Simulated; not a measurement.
# CaF2 (Fm-3m): how ε∞ follows the gap

The empty bands of CaF2 (Fm-3m) are shifted up rigidly by Δ, and ε∞ is computed for each shift.

Cell: a, b, c = 3.862, 3.862, 3.862 Å (primitive vectors), 3 atoms.

Method: PBE, independent particles, k-mesh 8×8×8 with interpolation inside its cells, Gaussian parameter 0.1 eV.

Launch of the response step: `dft run input.yaml --threads 4 --pin off --max-ram 8192MiB --backend cpu --events-out ev --progress --plain --runs-dir out`. The series took 26 s in all, on 4 threads of Arm Neoverse V1, on a shared host.

| Δ (eV) | ε∞ |
| --- | --- |
| 0.00 | 2.371 |
| 0.40 | 2.334 |
| 0.80 | 2.299 |
| 1.20 | ? |
| 1.60 | 2.235 |
| 2.00 | 2.206 |

With one effective transition at E₀ and fixed dipole strength, ε∞ − 1 = A/(E₀ + Δ), so 1/(ε∞ − 1) is linear in Δ.

Working, on the rows shown:

| x = Δ (eV) | y = 1/(ε∞ − 1) |
| --- | --- |
| 0 | 0.729395 |
| 0.4 | 0.749625 |
| 0.8 | 0.769823 |
| 1.6 | 0.809717 |
| 2 | 0.829187 |

Means: x̄ = 0.96, ȳ = 0.77755. Σ(x − x̄)(y − ȳ) = 0.1374, Σ(x − x̄)² = 2.752. Slope = 0.1374 / 2.752 = 0.04992; intercept = ȳ − slope · x̄ = 0.72962. Turned back into ε∞, the line misses the rows shown by at most 0.00044.

Problem. Predict the last column of the withheld row from the fit.

Solution. At x = 1.2 the line gives y = 0.78953, that is 2.267. The run gave 2.266, so the interpolation is off by 0.00057, 0.3 % of the range in the table.

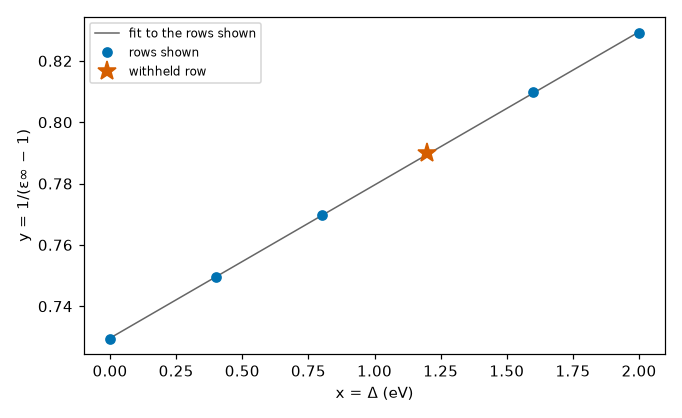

Refitted with all rows, the slope is 0.04995 and the intercept 0.72966. These give E₀ = intercept/slope = 14.6 eV, far above the least direct gap of 7.56 eV: most of the screening comes from transitions well over the edge. Over the first step ε∞ falls by 4 % per eV. Excitons are left out and so are local fields; PBE gaps are as a rule too small.
